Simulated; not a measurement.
# C2H11BSi: geometry relaxation (part 1 of 2)

The run: geometry relaxation of C2H11BSi. Method and program: RKS PBE0-D4/def2-TZVP.

The geometry is a transition state displaced along its imaginary mode. The reaction was set up to form B1–H6 and Si2–H5 and to break B1–Si2 and H5–H6 (atoms counted from 1 in the order of the input); sticks are drawn by distance alone. Figures and captions count atoms from 1; the log counts them from 0 in places.

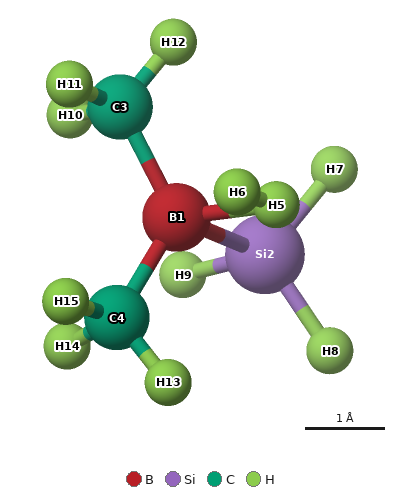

*The structure as given in the input (ball-and-stick view, seen at a tilt; atoms are numbered from 1 in the order of the input).*

### The input
```yaml
crystal:
  periodic: [false, false, false]
  atoms:
    - {symbol: B, position_ang: [-0.180680, 0.217339, -0.104333]}
    - {symbol: Si, position_ang: [1.547363, -0.225691, 0.826576]}
    - {symbol: C, position_ang: [-0.136386, -0.185765, -1.648793]}
    - {symbol: C, position_ang: [-1.442067, -0.094240, 0.824371]}
    - {symbol: H, position_ang: [0.258985, 1.575234, 0.078590]}
    - {symbol: H, position_ang: [-0.403884, 1.647257, -0.275838]}
    - {symbol: H, position_ang: [2.790770, 0.186774, 0.112815]}
    - {symbol: H, position_ang: [1.655274, 0.247539, 2.237483]}
    - {symbol: H, position_ang: [1.489035, -1.714384, 0.835767]}
    - {symbol: H, position_ang: [0.024276, -1.267823, -1.674291]}
    - {symbol: H, position_ang: [-1.061941, 0.010905, -2.195365]}
    - {symbol: H, position_ang: [0.693282, 0.257448, -2.205849]}
    - {symbol: H, position_ang: [-1.423956, 0.412587, 1.790724]}
    - {symbol: H, position_ang: [-1.401923, -1.164281, 1.042656]}
    - {symbol: H, position_ang: [-2.407947, 0.097199, 0.355487]}
basis:
  gaussian: {orbitals: def2-TZVP}
hamiltonian: {xc: pbe0, dispersion: d4}
relax: {f_tol: 0.005, max_steps: 200}
```

Launched with:
```bash
dft run in.yaml --threads 8 --pin off --events-out ev --progress --plain --max-ram 19148MiB
```

### What the program printed
```
Functional definition: PBE0
  name "PBE0"
  cite "Adamo & Barone, J. Chem. Phys. 110, 6158 (1999) doi:10.1063/1.478522"
  cite "Perdew, Burke & Ernzerhof, Phys. Rev. Lett. 77, 3865 (1996) doi:10.1103/PhysRevLett.77.3865"
  parent pbe
  parameter a = 0.25
  parameter kappa = 0.804
  parameter beta = 0.06672455060314922
  exchange = (1 - a)*pbe_x(kappa = kappa, mu = beta*pi^2/3) + a*exact_x
  correlation = pbe_c(beta = beta)
1281 factors; their error is unknown
mean field evaluation 1: about -10790.0790 eV, gradient 6.5e1 eV
mean field evaluation 2: about -10784.4997 eV, gradient 7.6e1 eV
mean field evaluation 4: about -10800.1713 eV, gradient 2.8e0 eV
mean field evaluation 8: about -10800.1847 eV, gradient 1.3e-1 eV
mean field evaluation 16: about -10800.2049 eV, gradient 2.6e-4 eV
mean field -10800.20489908 eV, -396.9002093993 hartree, gradient 6.6e-6 eV, S^2 0.000000; 0 other end points of the search recorded, 0 dependent functions left out
the calculation of the forces begins
reference -10800.20493566 eV, -396.9002107437 hartree; 21, 21 occupied and 175, 175 virtual orbitals, 1281 factors
relax step   1: F+E_penalty+E_count = -10800.45451146 eV  Δ(F+E_penalty+E_count) = +0.000e0 eV  max|allowed force component| = 1.531e0 eV/Å  Δτ_max = 0.0000 Å  (28 SCF iters, accepted)
these checks for a lower state are left out or cut short: starts, cluster_reference, orbital_swaps, neighbouring_geometries, increment
1281 factors; their error is unknown
mean field -10800.27639491 eV, -396.9028368227 hartree, gradient 1.2e-5 eV, S^2 0.000000; 0 other end points of the search recorded, 0 dependent functions left out
the calculation of the forces begins
reference -10800.27643166 eV, -396.9028381733 hartree; 21, 21 occupied and 175, 175 virtual orbitals, 1281 factors
relax step   2: F+E_penalty+E_count = -10800.52481733 eV  Δ(F+E_penalty+E_count) = -7.031e-2 eV  max|allowed force component| = 3.394e-1 eV/Å  Δτ_max = 0.1204 Å  (29 SCF iters, accepted)
these checks for a lower state are left out or cut short: starts, cluster_reference, orbital_swaps, neighbouring_geometries, increment
1281 factors; their error is unknown
mean field evaluation 32: about -10800.2855 eV, gradient 1.2e-5 eV
mean field -10800.28554115 eV, -396.9031729407 hartree, gradient 1.2e-5 eV, S^2 0.000000; 0 other end points of the search recorded, 0 dependent functions left out
the calculation of the forces begins
reference -10800.28557795 eV, -396.9031742932 hartree; 21, 21 occupied and 175, 175 virtual orbitals, 1281 factors
relax step   3: F+E_penalty+E_count = -10800.53335566 eV  Δ(F+E_penalty+E_count) = -8.538e-3 eV  max|allowed force component| = 1.306e-1 eV/Å  Δτ_max = 0.0475 Å  (29 SCF iters, accepted)
these checks for a lower state are left out or cut short: starts, cluster_reference, orbital_swaps, neighbouring_geometries, increment
1281 factors; their error is unknown
mean field -10800.28777739 eV, -396.9032551213 hartree, gradient 1.2e-5 eV, S^2 0.000000; 0 other end points of the search recorded, 0 dependent functions left out
the calculation of the forces begins
reference -10800.28781421 eV, -396.9032564742 hartree; 21, 21 occupied and 175, 175 virtual orbitals, 1281 factors
relax step   4: F+E_penalty+E_count = -10800.53533468 eV  Δ(F+E_penalty+E_count) = -1.979e-3 eV  max|allowed force component| = 1.107e-1 eV/Å  Δτ_max = 0.0180 Å  (28 SCF iters, accepted)
these checks for a lower state are left out or cut short: starts, cluster_reference, orbital_swaps, neighbouring_geometries, increment
1281 factors; their error is unknown
mean field -10800.29108712 eV, -396.9033767516 hartree, gradient 1.2e-5 eV, S^2 0.000000; 0 other end points of the search recorded, 0 dependent functions left out
the calculation of the forces begins
reference -10800.29112398 eV, -396.9033781060 hartree; 21, 21 occupied and 175, 175 virtual orbitals, 1281 factors
relax step   5: F+E_penalty+E_count = -10800.53789046 eV  Δ(F+E_penalty+E_count) = -2.556e-3 eV  max|allowed force component| = 1.202e-1 eV/Å  Δτ_max = 0.0317 Å  (29 SCF iters, accepted)
these checks for a lower state are left out or cut short: starts, cluster_reference, orbital_swaps, neighbouring_geometries, increment
1281 factors; their error is unknown
mean field -10800.29243723 eV, -396.9034263670 hartree, gradient 1.3e-5 eV, S^2 0.000000; 0 other end points of the search recorded, 0 dependent functions left out
the calculation of the forces begins
reference -10800.29247416 eV, -396.9034277240 hartree; 21, 21 occupied and 175, 175 virtual orbitals, 1281 factors
relax step   6: F+E_penalty+E_count = -10800.53923575 eV  Δ(F+E_penalty+E_count) = -1.345e-3 eV  max|allowed force component| = 1.058e-1 eV/Å  Δτ_max = 0.0419 Å  (29 SCF iters, accepted)
these checks for a lower state are left out or cut short: starts, cluster_reference, orbital_swaps, neighbouring_geometries, increment
1281 factors; their error is unknown
mean field -10800.29407760 eV, -396.9034866496 hartree, gradient 1.2e-5 eV, S^2 0.000000; 0 other end points of the search recorded, 0 dependent functions left out
the calculation of the forces begins
reference -10800.29411453 eV, -396.9034880068 hartree; 21, 21 occupied and 175, 175 virtual orbitals, 1281 factors
relax step   7: F+E_penalty+E_count = -10800.54128116 eV  Δ(F+E_penalty+E_count) = -2.045e-3 eV  max|allowed force component| = 2.964e-2 eV/Å  Δτ_max = 0.0463 Å  (28 SCF iters, accepted)
these checks for a lower state are left out or cut short: starts, cluster_reference, orbital_swaps, neighbouring_geometries, increment
1281 factors; their error is unknown
mean field evaluation 64: about -10800.2941 eV, gradient 3.5e-1 eV
mean field -10800.29426429 eV, -396.9034935104 hartree, gradient 1.2e-5 eV, S^2 0.000000; 0 other end points of the search recorded, 0 dependent functions left out
the calculation of the forces begins
reference -10800.29430123 eV, -396.9034948676 hartree; 21, 21 occupied and 175, 175 virtual orbitals, 1281 factors
relax step   8: F+E_penalty+E_count = -10800.54158926 eV  Δ(F+E_penalty+E_count) = -3.081e-4 eV  max|allowed force component| = 2.059e-2 eV/Å  Δτ_max = 0.0156 Å  (29 SCF iters, accepted)
these checks for a lower state are left out or cut short: starts, cluster_reference, orbital_swaps, neighbouring_geometries, increment
1281 factors; their error is unknown
mean field -10800.29422788 eV, -396.9034921723 hartree, gradient 1.3e-5 eV, S^2 0.000000; 0 other end points of the search recorded, 0 dependent functions left out
the calculation of the forces begins
reference -10800.29426482 eV, -396.9034935297 hartree; 21, 21 occupied and 175, 175 virtual orbitals, 1281 factors
relax step   9: F+E_penalty+E_count = -10800.54165142 eV  Δ(F+E_penalty+E_count) = -6.216e-5 eV  max|allowed force component| = 1.387e-2 eV/Å  Δτ_max = 0.0086 Å  (30 SCF iters, accepted)
these checks for a lower state are left out or cut short: starts, cluster_reference, orbital_swaps, neighbouring_geometries, increment
1281 factors; their error is unknown
mean field -10800.29427953 eV, -396.9034940702 hartree, gradient 2.6e-5 eV, S^2 0.000000; 0 other end points of the search recorded, 0 dependent functions left out
the calculation of the forces begins
reference -10800.29431647 eV, -396.9034954279 hartree; 21, 21 occupied and 175, 175 virtual orbitals, 1281 factors
relax step  10: F+E_penalty+E_count = -10800.54168254 eV  Δ(F+E_penalty+E_count) = -3.112e-5 eV  max|allowed force component| = 2.986e-3 eV/Å  Δτ_max = 0.0035 Å  (22 SCF iters, accepted)
1281 factors; their error is unknown
mean field evaluation 96: about -10800.2943 eV, gradient 4.3e-4 eV
```

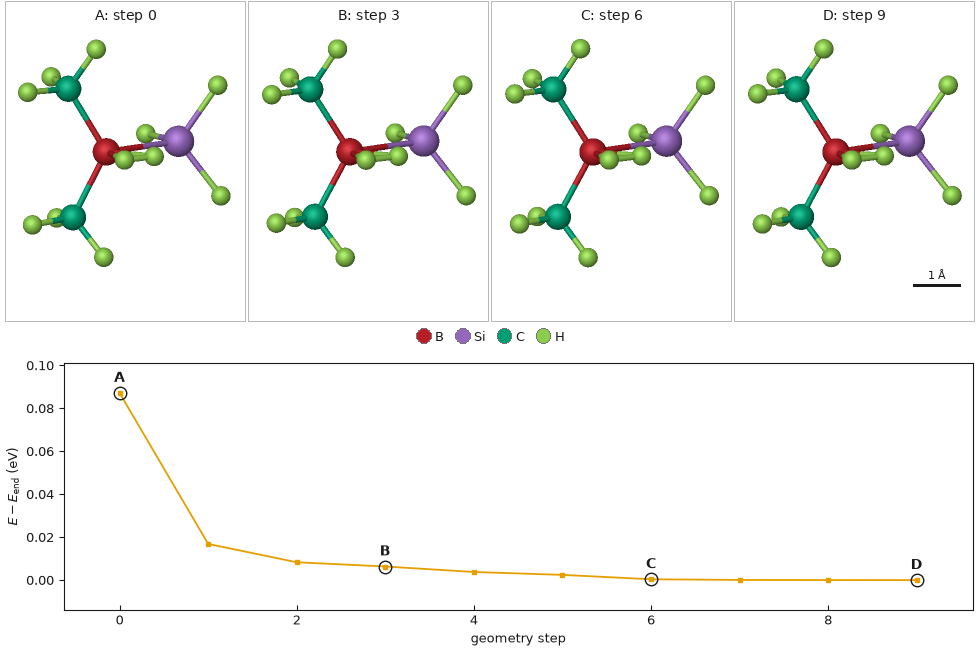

*Frames of the relaxation (ball-and-stick view, seen at a tilt) above the curves, on which the letters mark them (the first geometry is step 0 here and step 1 in the log).*

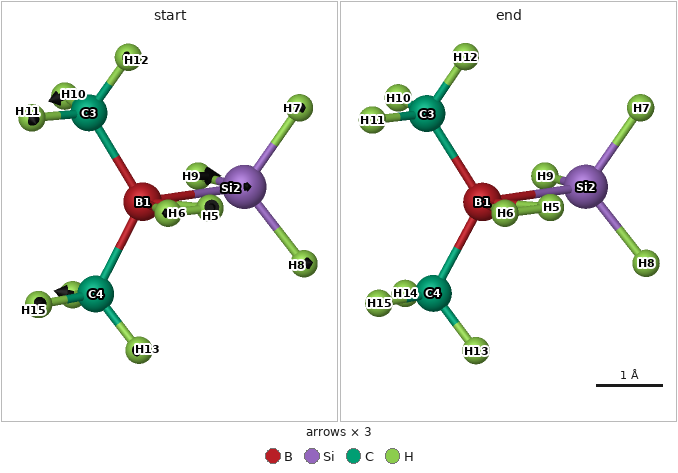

*Before (left) and after (right) the relaxation, at one scale (ball-and-stick view, seen at a tilt). The black arrows give the displacements, magnified 3 times.*

The atom that moves furthest after the best rigid fit is H9 (0.13 Å). Largest moves by element: H 0.13 Å, Si 0.04 Å, B 0.03 Å, C 0.02 Å. Among the contacts that change: H5–H6 0.755 → 0.842 Å, B1–H5 1.439 → 1.372 Å, B1–H6 1.457 → 1.408 Å, B1–Si2 2.012 → 2.051 Å. Among the angles that change: H5–B1–H6 30.2° → 35.2°, B1–Si2–H9 100.9° → 104.6°, B1–H6–H5 73.5° → 70.0°. After 9 geometry steps the energy has fallen by 0.087 eV. Largest force component: 1.5 eV/Å at the start, 0.003 eV/Å at the end. (Atoms are counted from 1 in the order of the input.)

```
mean field -10800.29427953 eV, -396.9034940702 hartree, gradient 3.1e-5 eV, S^2 0.000000; 1 other end points of the search recorded, 0 dependent functions left out
the calculation of the forces begins
reference -10800.29431647 eV, -396.9034954279 hartree; 21, 21 occupied and 175, 175 virtual orbitals, 1281 factors
Total energy: -10800.54171948 eV, -396.9125873208 hartree
Atom 0 at    -0.179278     0.242850    -0.103585 Å, force    -0.001249    -0.000186    -0.000733 eV/Å
Atom 1 at     1.580776    -0.217734     0.843972 Å, force    -0.000496    -0.000327    -0.000315 eV/Å
Atom 2 at    -0.154606    -0.191568    -1.647143 Å, force     0.000695    -0.000771     0.002986 eV/Å
Atom 3 at    -1.453085    -0.102099     0.807613 Å, force     0.002755    -0.000985    -0.001073 eV/Å
Atom 4 at     0.311943     1.505824     0.110222 Å, force     0.002005    -0.000173     0.001064 eV/Å
Atom 5 at    -0.424318     1.617549    -0.283386 Å, force    -0.001537     0.000926    -0.000765 eV/Å
Atom 6 at     2.809794     0.219201     0.119080 Å, force    -0.000329     0.000075     0.000172 eV/Å
Atom 7 at     1.685625     0.292290     2.242435 Å, force     0.000004     0.000274    -0.000406 eV/Å
Atom 8 at     1.597591    -1.707230     0.904087 Å, force     0.000473    -0.000761     0.000383 eV/Å
Atom 9 at    -0.065052    -1.281429    -1.697521 Å, force     0.000342     0.000225    -0.000694 eV/Å
Atom 10 at    -1.077509     0.067641    -2.175489 Å, force    -0.000891     0.000167    -0.000840 eV/Å
Atom 11 at     0.684801     0.216864    -2.216355 Å, force     0.000028     0.000558    -0.000320 eV/Å
Atom 12 at    -1.438321     0.363654     1.796689 Å, force    -0.000248     0.000535     0.000200 eV/Å
Atom 13 at    -1.476798    -1.184059     0.972423 Å, force    -0.000337     0.000261     0.000584 eV/Å
Atom 14 at    -2.401363     0.158343     0.326959 Å, force    -0.001215     0.000183    -0.000247 eV/Å
Dipole moment:    -0.150230     0.317924    -0.091007 e Å
```

Time and hardware: the PBE0-D4/def2-TZVP run behind this (15 atoms in its input) took 18 s of wall time on 8 threads of Intel Xeon Platinum 8175M. The host was shared, so the time is rough. The program was a development build.
